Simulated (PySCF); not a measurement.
**Diboron tetrachloride (B2Cl4): electronic excitations at several levels of theory, part 1 of 2**

Aim: compute the electronic excitations of Diboron tetrachloride (B2Cl4) (`ClB(Cl)B(Cl)Cl`) at several levels, and see how far they spread and what each costs.

Computed with PySCF 2.14.0, with density-fitted response routines of our own, on a single molecule in the gas phase. Atoms are numbered from 0 throughout.

**Measured values to compare with.**

NIST CCCBDB Release 22 (SRD 101), experimental dipoles reports, for the gas: dipole moment 0 D.

The runs below are set against these values where they give the same quantity.

## 1. Starting geometry

6 atoms, charge 0, multiplicity 1; geometry from: GFN2-xTB. The atoms were then displaced at random by about 0.03 Å, so the start is not that level's minimum.

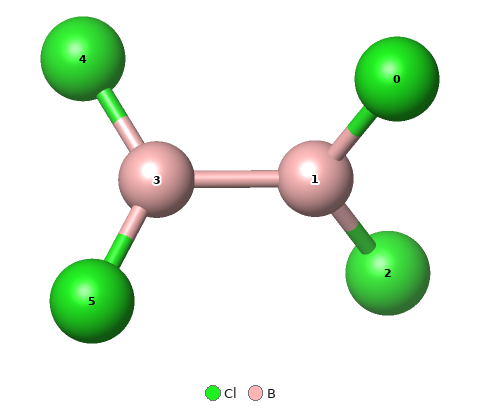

As it starts; chlorine green, boron pink, atoms numbered.

## 2. Geometry optimisation at PBE0-D3(BJ)/def2-SVP

Job settings and geometry (Å):

```
{"job": {"xc": "PBE0", "basis": "def2-SVP", "d3": "d3bj", "grid": 1, "shake": 0.03, "kind": "geom"}, "charge": 0, "multiplicity": 1}
Cl    -1.646690    -1.481910     0.610040
B     -0.861320    -0.093780    -0.082180
Cl    -1.830550     1.084770    -0.957730
B      0.945360     0.081310     0.065440
Cl     1.913290    -1.084910    -0.665440
Cl     1.549280     1.402490     0.917450
```

Started as:

```
OMP_NUM_THREADS=1 python probes_run.py task.json out
```

This one command runs all jobs of the session in turn.

Standard output:

```text
step   0  E = -1889.37595783  max force = 0.071801
step   1  E = -1889.38437462  max force = 0.007986
step   2  E = -1889.38473521  max force = 0.002254
step   3  E = -1889.38480486  max force = 0.001128
step   4  E = -1889.38486902  max force = 0.002175
step   5  E = -1889.38495586  max force = 0.002290
step   6  E = -1889.38504117  max force = 0.001500
step   7  E = -1889.38512300  max force = 0.001756
step   8  E = -1889.38517490  max force = 0.001625
step   9  E = -1889.38519165  max force = 0.000557
step  10  E = -1889.38519300  max force = 0.000109
optimisation converged
```

Run time: 32 s. Hardware: 1 thread of Arm Neoverse V2, shared host; peak memory 0.41 GiB.

Along the way:

| step | energy from step 0 (eV) | largest force component (eV/Å) |
| --- | --- | --- |
| 0 | 0.0000 | 3.6922 |
| 1 | -0.2290 | 0.4107 |
| 2 | -0.2388 | 0.1159 |
| 3 | -0.2407 | 0.0580 |
| 4 | -0.2425 | 0.1118 |
| 5 | -0.2448 | 0.1178 |
| 6 | -0.2472 | 0.0771 |
| 7 | -0.2494 | 0.0903 |
| 8 | -0.2508 | 0.0836 |
| 9 | -0.2513 | 0.0286 |
| 10 | -0.2513 | 0.0056 |

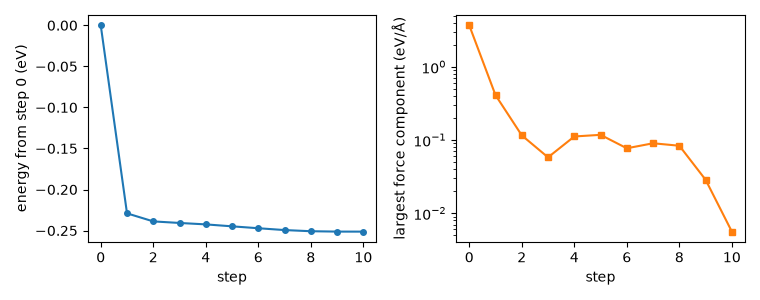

Energy and force, step by step.

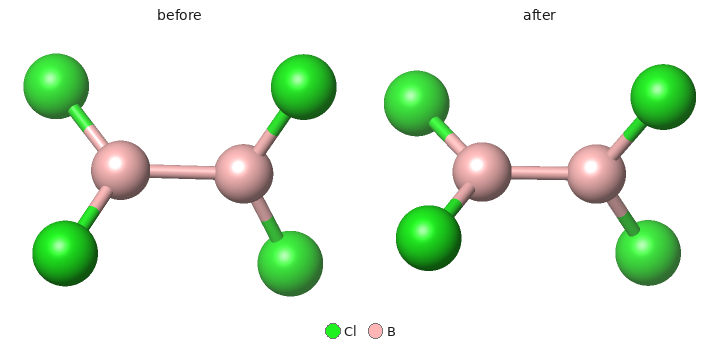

Before and after, at one scale.

Distances of close pairs at the start and the end, largest changes first:

| bond | before (Å) | after (Å) | change (Å) |
| --- | --- | --- | --- |
| B1–B3 | 1.821 | 1.693 | -0.128 |
| B3–Cl4 | 1.683 | 1.747 | +0.064 |
| B3–Cl5 | 1.684 | 1.747 | +0.063 |
| B1–Cl2 | 1.759 | 1.747 | -0.012 |
| Cl0–B1 | 1.739 | 1.747 | +0.009 |

The end geometry stands in the next job.

| at the end point | value |
| --- | --- |
| point group (found at 0.08 Å tolerance) | D2d |
| rotational constants (GHz, main isotopes) | 1.589, 0.857, 0.849 |
| dipole moment (D) | 0.01 |

## 3. TDDFT and polarisability: HF/def2-SVPD

Job settings and geometry (Å):

```
{"job": {"kind": "uv", "xc": "HF", "basis": "def2-SVPD", "ip": true}, "charge": 0, "multiplicity": 1}
Cl    -1.661367    -1.267765     0.930677
B     -0.827412    -0.108409    -0.075890
Cl    -1.745121     0.863384    -1.201138
B      0.852157     0.075759     0.038406
Cl     1.915330    -0.900441    -0.945433
Cl     1.535784     1.245442     1.140958
```

Level: TDDFT HF/def2-SVPD, vertical, gas phase, core orbitals frozen in the response.

Standard output:

```text
final grid: 69400 points
cycle   1  E = -1886.8130204207  dE =  1.058e+00  |g| = 5.773e-01  |ddm| = 3.124e+00
cycle   2  E = -1886.8949452529  dE = -8.192e-02  |g| = 3.759e-01  |ddm| = 1.351e+00
cycle   3  E = -1886.9368480640  dE = -4.190e-02  |g| = 5.337e-02  |ddm| = 6.923e-01
cycle   4  E = -1886.9387441476  dE = -1.896e-03  |g| = 8.766e-03  |ddm| = 1.742e-01
cycle   5  E = -1886.9388024049  dE = -5.826e-05  |g| = 2.605e-03  |ddm| = 2.958e-02
cycle   6  E = -1886.9388081550  dE = -5.750e-06  |g| = 7.561e-04  |ddm| = 9.739e-03
cycle   7  E = -1886.9388086742  dE = -5.192e-07  |g| = 1.821e-04  |ddm| = 2.457e-03
cycle   8  E = -1886.9388087018  dE = -2.764e-08  |g| = 3.776e-05  |ddm| = 5.673e-04
cycle   9  E = -1886.9388087031  dE = -1.256e-09  |g| = 9.546e-06  |ddm| = 1.372e-04
cycle  10  E = -1886.9388087032  dE = -8.322e-11  |g| = 2.473e-06  |ddm| = 4.048e-05
converged SCF energy = -1886.9388087032

Static polarisability (au): isotropic 74.433, principal 72.568 73.181 77.550

Singlet excitations
state   eV       nm        f      main configurations
  1   6.2243    199.2   0.00873   H->L+1 0.87
  2   6.2761    197.5   0.00884   H->L+2 0.86
  3   7.5131    165.0   0.00000   H-1->L+1 0.45, H-2->L+2 0.27, H-1->L+2 0.18
  4   7.5216    164.8   0.00001   H-2->L+1 0.47, H-1->L+2 0.28, H-2->L+2 0.16
  5   8.3473    148.5   0.14979   H-3->L+1 0.50, H-4->L+2 0.37
  6   8.3559    148.4   0.14594   H-3->L+2 0.47, H-4->L+1 0.41
  7   8.9948    137.8   0.00000   H->L 0.25, H-2->L+2 0.20, H-1->L+1 0.19
  8   9.2516    134.0   0.01902   H-5->L+1 0.67, H-10->L+2 0.09
  9   9.2822    133.6   0.01536   H-5->L+2 0.66, H-10->L+1 0.10
 10   9.3660    132.4   0.00383   H->L 0.54, H-7->L+1 0.09

Triplet excitations (Tamm-Dancoff, eV): 5.3141 5.3785 7.2115 7.2156
Vertical ionisation energy (delta-SCF) = 10.8772 eV
```

Wall time 13 s (1 thread of Arm Neoverse V2, shared host); peak memory 0.6 GiB.

Frontier orbitals and where they lie:

| orbital | eV | atoms |
| --- | --- | --- |
| HOMO−3 | -13.08 | Cl2 24 %, Cl0 24 %, Cl5 23 % |
| HOMO−2 | -12.90 | Cl5 41 %, Cl4 41 %, Cl2 7 % |
| HOMO−1 | -12.89 | Cl2 41 %, Cl0 41 %, Cl5 7 % |
| HOMO | -11.85 | B1 17 %, B3 17 %, Cl4 16 % |
| LUMO | 1.49 | B3 29 %, B1 29 %, Cl4 11 % |
| LUMO+1 | 1.55 | B3 26 %, B1 24 %, Cl5 13 % |
| LUMO+2 | 1.60 | B1 25 %, B3 24 %, Cl2 13 % |

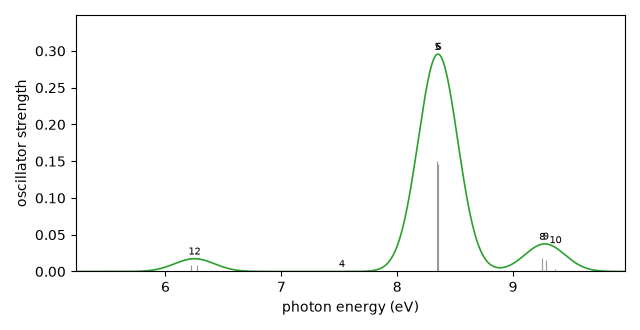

Absorption spectrum from the 10 singlet states computed; above the last one it falls off for lack of states. Lines are broadened to a width of 0.40 eV (Gaussian).

Ground-state properties from the same run:

| property | computed | measured |
| --- | --- | --- |
| dipole moment (D) | 0.01 | 0.00 |
| polarisability (Å³) | 11.03 | – |
| HOMO–LUMO gap (eV) | 13.34 | – |
| −ε(HOMO) (eV) | 11.85 | – |

Measured: gas; NIST CCCBDB Release 22 (SRD 101), experimental dipoles.

## 4. Ultraviolet spectrum: LDA/def2-SVPD

Same as in step 3 but for these lines:

```diff
@@ -1,2 +1,2 @@
-{"job": {"kind": "uv", "xc": "HF", "basis": "def2-SVPD", "ip": true}, "charge": 0, "multiplicity": 1}
+{"job": {"kind": "uv", "xc": "LDA", "basis": "def2-SVPD", "ip": true}, "charge": 0, "multiplicity": 1}
 Cl    -1.661367    -1.267765     0.930677
```

Method: TDDFT LDA/def2-SVPD, vertical, gas phase, core orbitals frozen in the response.

Standard output:

```text
coarse grid: 8672 points
cycle   1  E = -1883.4218181399  dE =  5.390e-01  |g| = 1.963e-01  |ddm| = 3.691e+00
cycle   2  E = -1883.4184166467  dE =  3.401e-03  |g| = 2.393e-01  |ddm| = 8.465e-01
cycle   3  E = -1883.4313350701  dE = -1.292e-02  |g| = 8.029e-02  |ddm| = 4.029e-01
cycle   4  E = -1883.4329956080  dE = -1.661e-03  |g| = 3.275e-02  |ddm| = 1.389e-01
cycle   5  E = -1883.4333277277  dE = -3.321e-04  |g| = 1.630e-03  |ddm| = 5.049e-02
cycle   6  E = -1883.4333285293  dE = -8.016e-07  |g| = 3.667e-04  |ddm| = 4.132e-03
final grid: 69400 points
cycle   7  E = -1883.6034301338  dE = -9.083e-06  |g| = 1.775e-03  |ddm| = 2.878e-02
cycle   8  E = -1883.6034285589  dE =  1.575e-06  |g| = 2.821e-03  |ddm| = 6.949e-03
cycle   9  E = -1883.6034308426  dE = -2.284e-06  |g| = 5.430e-04  |ddm| = 4.994e-03
cycle  10  E = -1883.6034309292  dE = -8.660e-08  |g| = 1.580e-04  |ddm| = 9.142e-04
cycle  11  E = -1883.6034309352  dE = -6.037e-09  |g| = 7.463e-05  |ddm| = 3.202e-04
cycle  12  E = -1883.6034309369  dE = -1.710e-09  |g| = 5.613e-06  |ddm| = 1.300e-04
cycle  13  E = -1883.6034309369  dE = -1.182e-11  |g| = 1.788e-06  |ddm| = 1.615e-05
converged SCF energy = -1883.6034309369

Static polarisability (au): isotropic 87.307, principal 83.137 83.974 94.811

Singlet excitations
state   eV       nm        f      main configurations
  1   4.3604    284.3   0.00526   H->L 0.98
  2   4.4016    281.7   0.00530   H->L+1 0.98
  3   4.9731    249.3   0.00004   H-1->L 0.83, H-2->L 0.11
  4   5.0301    246.5   0.00154   H-1->L+1 0.42, H-2->L 0.32, H-2->L+1 0.13
  5   5.0330    246.3   0.00125   H-2->L+1 0.69, H-2->L 0.31
  6   5.1314    241.6   0.06694   H-1->L+1 0.56, H-2->L 0.25, H-2->L+1 0.12
  7   5.4330    228.2   0.00357   H-3->L 0.58, H-4->L+1 0.33
  8   5.4442    227.7   0.00197   H-3->L+1 0.53, H-4->L 0.39
  9   5.8488    212.0   0.00299   H-5->L 0.81, H-4->L+1 0.15
 10   5.8829    210.8   0.00547   H-5->L+1 0.79, H-4->L 0.15

Triplet excitations (Tamm-Dancoff, eV): 3.8819 3.9289 4.8560 4.8626
Vertical ionisation energy (delta-SCF) = 10.1516 eV
Vertical electron affinity (delta-SCF) = 0.7101 eV
```

Wall time 50 s (1 thread of Arm Neoverse V2, shared host); peak memory 0.45 GiB.

Key values: HOMO -7.40 eV, LUMO -3.32 eV; lowest singlet 4.36 eV.

## 5. TDDFT and polarisability: PBE/def2-SVPD

Same as in step 4 but for these lines:

```diff
@@ -1,2 +1,2 @@
-{"job": {"kind": "uv", "xc": "LDA", "basis": "def2-SVPD", "ip": true}, "charge": 0, "multiplicity": 1}
+{"job": {"kind": "uv", "xc": "PBE", "basis": "def2-SVPD", "ip": true}, "charge": 0, "multiplicity": 1}
 Cl    -1.661367    -1.267765     0.930677
```

With the program's defaults for keys left out, this is: TDDFT PBE/def2-SVPD, vertical, gas phase, core orbitals frozen in the response.

Standard output:

```text
coarse grid: 8672 points
cycle   1  E = -1888.9817209121  dE =  5.509e-01  |g| = 2.018e-01  |ddm| = 3.856e+00
cycle   2  E = -1888.9769531095  dE =  4.768e-03  |g| = 2.517e-01  |ddm| = 9.060e-01
cycle   3  E = -1888.9917133585  dE = -1.476e-02  |g| = 8.183e-02  |ddm| = 4.421e-01
cycle   4  E = -1888.9936513991  dE = -1.938e-03  |g| = 2.443e-02  |ddm| = 1.364e-01
cycle   5  E = -1888.9938340720  dE = -1.827e-04  |g| = 1.743e-03  |ddm| = 4.062e-02
cycle   6  E = -1888.9938350093  dE = -9.373e-07  |g| = 3.486e-04  |ddm| = 4.109e-03
final grid: 69400 points
cycle   7  E = -1889.2419165666  dE = -1.981e-05  |g| = 3.551e-03  |ddm| = 3.560e-02
cycle   8  E = -1889.2419068549  dE =  9.712e-06  |g| = 6.637e-03  |ddm| = 1.603e-02
cycle   9  E = -1889.2419205820  dE = -1.373e-05  |g| = 1.119e-03  |ddm| = 1.018e-02
cycle  10  E = -1889.2419209041  dE = -3.222e-07  |g| = 1.832e-04  |ddm| = 2.506e-03
cycle  11  E = -1889.2419209126  dE = -8.471e-09  |g| = 7.924e-05  |ddm| = 4.341e-04
cycle  12  E = -1889.2419209145  dE = -1.919e-09  |g| = 2.184e-05  |ddm| = 1.684e-04
cycle  13  E = -1889.2419209147  dE = -1.546e-10  |g| = 2.000e-06  |ddm| = 4.346e-05
converged SCF energy = -1889.2419209147

Static polarisability (au): isotropic 86.754, principal 82.695 83.529 94.039

Singlet excitations
state   eV       nm        f      main configurations
  1   4.4677    277.5   0.00542   H->L 0.98
  2   4.5093    275.0   0.00545   H->L+1 0.98
  3   5.0814    244.0   0.00005   H-1->L 0.83, H-2->L 0.12
  4   5.1335    241.5   0.00250   H-2->L 0.54, H-1->L+1 0.35, H-1->L 0.10
  5   5.1389    241.3   0.00038   H-2->L+1 0.82, H-2->L 0.09
  6   5.2321    237.0   0.06353   H-1->L+1 0.56, H-2->L 0.24, H-2->L+1 0.14
  7   5.5405    223.8   0.00377   H-3->L 0.58, H-4->L+1 0.33
  8   5.5517    223.3   0.00202   H-3->L+1 0.53, H-4->L 0.39
  9   5.9376    208.8   0.00369   H-5->L 0.80, H-4->L+1 0.16
 10   5.9716    207.6   0.00668   H-5->L+1 0.78, H-4->L 0.15

Triplet excitations (Tamm-Dancoff, eV): 3.9031 3.9509 4.9414 4.9507
Vertical ionisation energy (delta-SCF) = 10.0153 eV
Vertical electron affinity (delta-SCF) = 0.5775 eV
```

It took 90 s on 1 thread of Arm Neoverse V2, shared host; peak memory 0.47 GiB.

Key values: HOMO -7.30 eV, LUMO -3.09 eV; lowest singlet 4.47 eV.

(Continued in part 2 of 2.)
